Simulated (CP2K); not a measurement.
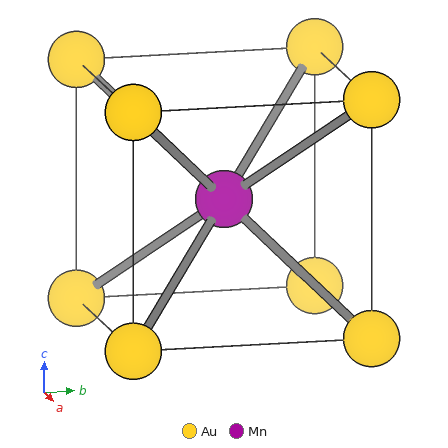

System: MnAu, space group Pm-3m (No. 221). The picture shows the conventional cell.

The given structure:
```xyz
2
Lattice="3.2078 0.0000 0.0000 0.0000 3.2078 0.0000 0.0000 0.0000 3.2078" Properties=species:S:1:pos:R:3 pbc="T T T"
Au    0.0000    0.0000    0.0000
Mn    1.6039    1.6039    1.6039
```

Method: DFT in Gaussian orbitals with a plane-wave density, collinear spins; energies at scaled volumes of the given cell, shape and fractions fixed, counted from the fit's minimum, third-order Birch-Murnaghan fit (CP2K 2026.2). Level: PBE, collinear spin.

k mesh 8×8×8; occupations Fermi–Dirac; smearing width 0.05 eV; potentials GTH PBE with UZH TZVP basis; density cutoff 6803 eV; program settings ngrids 4, basis sets Au TZVP-MOLOPT-PBE-GTH-q11, basis sets Mn TZVP-MOLOPT-PBE-GTH-q15, cutoff ry 500 Ry, rel cutoff ry 60 Ry.

Describe the result: the energy and pressure against volume. The volume takes the values 15.51, 15.84, 16.17, 16.50, 16.83, 17.16, 17.49 Å³/atom.

A third-order Birch–Murnaghan fit gives V0 = 17.21 Å³/atom, B0 = 109 GPa and B′ = 3.8. The energy is 66.74 meV/atom at volume 15.51 Å³/atom and 1.61 meV/atom at 17.49 Å³/atom; the lowest computed point is at volume 17.16 Å³/atom (0.00 meV/atom), and no other minimum shows. The pressure falls from 13.79 GPa at volume 15.51 Å³/atom to −1.79 GPa at 17.49 Å³/atom, and changes sign near 17.21 Å³/atom.

```csv
volume (Å³/atom),energy (meV/atom),pressure (GPa)
15.51,66.74,13.79
15.84,41.80,10.50
16.17,23.25,7.56
16.50,10.45,4.92
16.83,2.84,2.51
17.16,0.00,0.27
17.49,1.61,-1.79
```

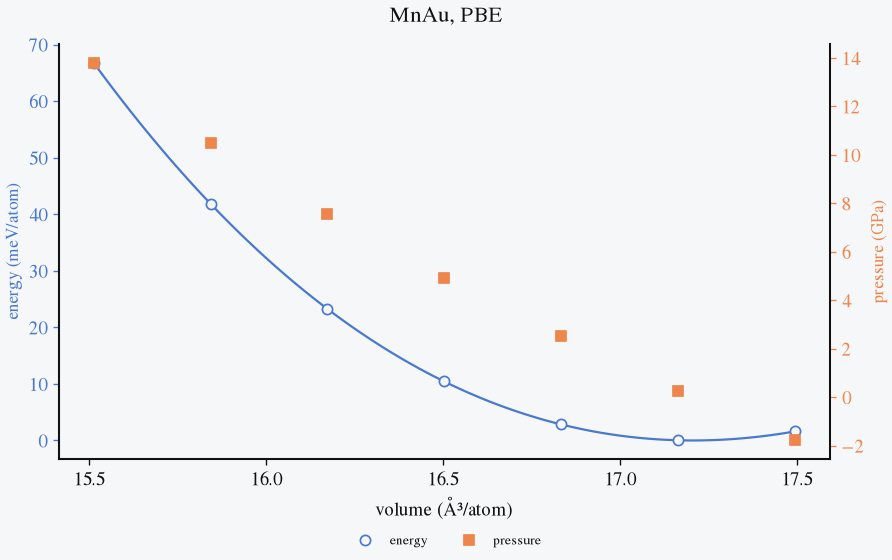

Keep in mind: spin-orbit coupling left out, heavy elements.

The PBE equation of state behind this (2 atoms in its input) took 22 min (wall time) on one thread of Arm Neoverse V2. The host was shared, so the time is rough.
